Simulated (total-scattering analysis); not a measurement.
# Thermal motion in the diamond-type solid solution Si₀.₆₂Ge₀.₃₈

512 atoms of the diamond-type solid solution Si₀.₆₂Ge₀.₃₈ were heated step by step at zero pressure. The method: classical molecular dynamics, Tersoff potential (Tersoff, Phys. Rev. B 39, 5566 (1989)). On the left stands the X-ray G(r) at three temperatures, each an average over 5.2 ps, on the right the mean square displacement along one direction.

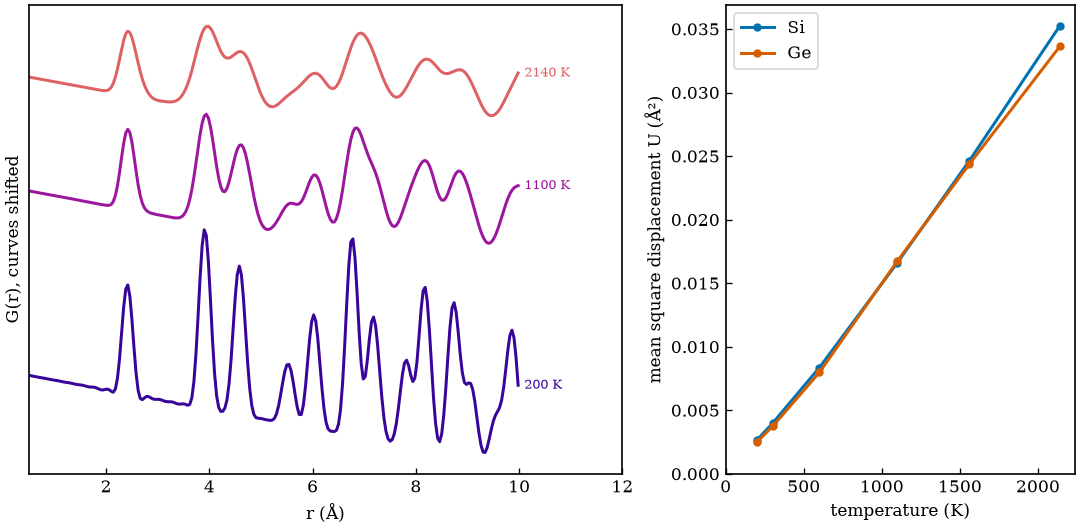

The peaks of G(r) are the distances between atoms; small ripples between them can come from the limited range of Q. Heating makes them wider and lower, since every atom swings further: U of Si grows from 0.0027 Å² at 200 K to 0.035 Å² at 2140 K. Over that range T rises 10.7-fold and U between 13.3-fold (Si) and 13.4-fold (Ge), more than in proportion, since the vibrations aren't quite harmonic. The motion is classical, so U goes to zero with the temperature; real atoms keep their zero-point motion. None of the runs shown melted in its few picoseconds. A small perfect crystal without a surface can be heated well beyond its melting point before it melts.

Values given without a source come from calculations.

Measured cost: 40 s on 1 thread of Arm Neoverse V2, shared host (LAMMPS, dynamics of 58500 steps in all, Si319Ge193, 512 atoms).
